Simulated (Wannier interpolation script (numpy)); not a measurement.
# How ZrH turns charge current into spin current

ZrH (space group I4̄m2, No. 119), a = 3.288 Å and c = 5.009 Å. The sum runs over 120 × 120 × 120 k-points of a Wannier model, built from a PBE run with spin–orbit coupling in Quantum ESPRESSO on 6 × 6 × 6 points, with Fermi occupations at 300 K. σ^z_xy is the flow along x of spin along z, driven by a field along y. Values are in (ħ/e) S/cm and double in the other common unit, ħ/2e. Here x lies along a and z along c.

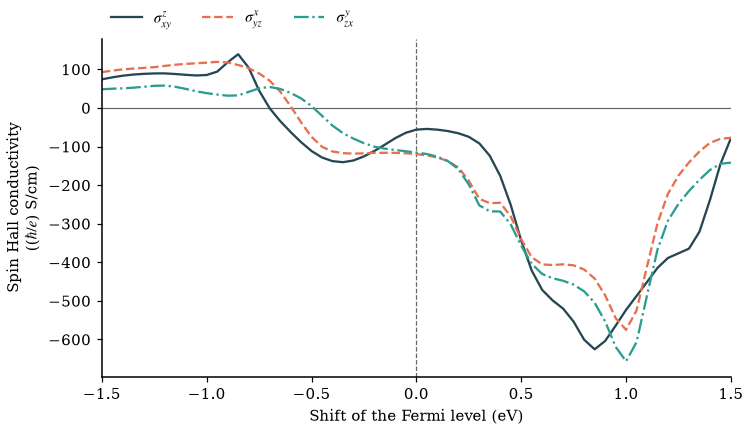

At the Fermi level the component σ^z_xy is −56 (ħ/e) S/cm. A shift by up to 0.1 eV either way takes it anywhere between −78 and −54 (ħ/e) S/cm. σ^z_xy changes sign at about −0.70 eV. σ^z_xy lies farthest from zero at +0.85 eV, with −625 (ħ/e) S/cm. The unnamed code, with its own potentials, gives −67 (ħ/e) S/cm for the same cell (σ^z_xy), so the digits say more than the method can. Small kinks in the curve can come from the finite mesh. The other components shown are σ^x_yz = −120 and σ^y_zx = −116 (ħ/e) S/cm at the Fermi level, so the response depends on how spin and current lie to the crystal axes. Moving along the axis means filling or emptying the same bands, so it only hints at what an alloy would do. What impurities add to the effect isn't part of this sum. The run says nothing on whether this crystal structure is the stable one.

Values given without a source come from calculations.

Measured cost of this study's runs, whether or not they are used above (PBE, spin-orbit, ZrH, 2 atoms, cutoff 829.9 eV), on shared hosts:

| program | run | k-mesh | hardware | wall time |
| --- | --- | --- | --- | --- |
| Quantum ESPRESSO's pw.x | SCF | 9×9×9 | 4 MPI ranks of Arm Neoverse V2 | 29 s |
| Quantum ESPRESSO's pw.x | states at fixed density | 6×6×6 | 4 MPI ranks of Arm Neoverse V2 | 1.7 min |
| Wannier interpolation script | sums over meshes up to 120×120×120 | 6×6×6 | 4 threads of Arm Neoverse V2 | 52 s |

Each time is that of one step. Some steps read the files of earlier runs, which need not all be listed here.
